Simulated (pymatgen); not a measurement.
# Indexing a cubic powder pattern

A cubic substance gives the powder pattern below with X-rays of 0.4138 Å. The first seven lines stand at 2θ = 7.55°, 8.72°, 12.35°, 14.49°, 15.14°, 17.50° and 19.08°. What is the lattice, and how long is the edge of its cell?

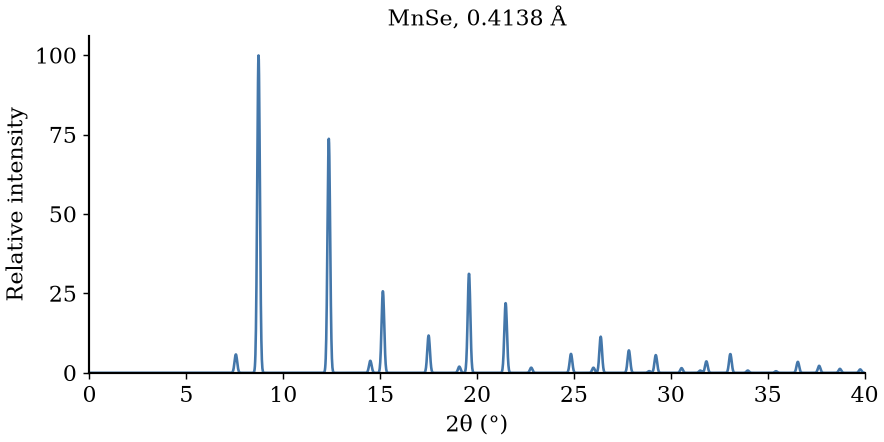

**Answer.**

For a cubic cell sin² θ = λ²(h² + k² + l²)/(4a²), so the values of sin² θ stand to each other as sums of three squares. Divided by the first they become whole only when multiplied by 3:

| 2θ (°) | sin² θ | ratio to the first | × 3 | hkl | a (Å) |
| --- | --- | --- | --- | --- | --- |
| 7.55 | 0.00433 | 1.000 | 3 | 111 | 5.443 |
| 8.72 | 0.00578 | 1.333 | 4 | 200 | 5.443 |
| 12.35 | 0.01157 | 2.669 | 8 | 220 | 5.440 |
| 14.49 | 0.01590 | 3.669 | 11 | 311 | 5.441 |
| 15.14 | 0.01735 | 4.004 | 12 | 222 | 5.441 |
| 17.50 | 0.02314 | 5.339 | 16 | 400 | 5.440 |
| 19.08 | 0.02747 | 6.337 | 19 | 331 | 5.442 |

The sums 3, 4, 8, 11, 12, 16, 19 belong to indices that are all even or all odd ((111), (200), (220), (311), (222), (400), (331)), which marks a face-centred lattice. Each line then gives a = λ√(h² + k² + l²)/(2 sin θ); the mean is 5.441 Å. The lines were computed for MnSe (space group Fm3̄m) with a = 5.440 Å. Lines under 0.5 % of the strongest are left out.

The run (pymatgen, X-ray powder pattern, MnSe) took 2.8 s on 1 thread of Arm Neoverse N1, shared host.
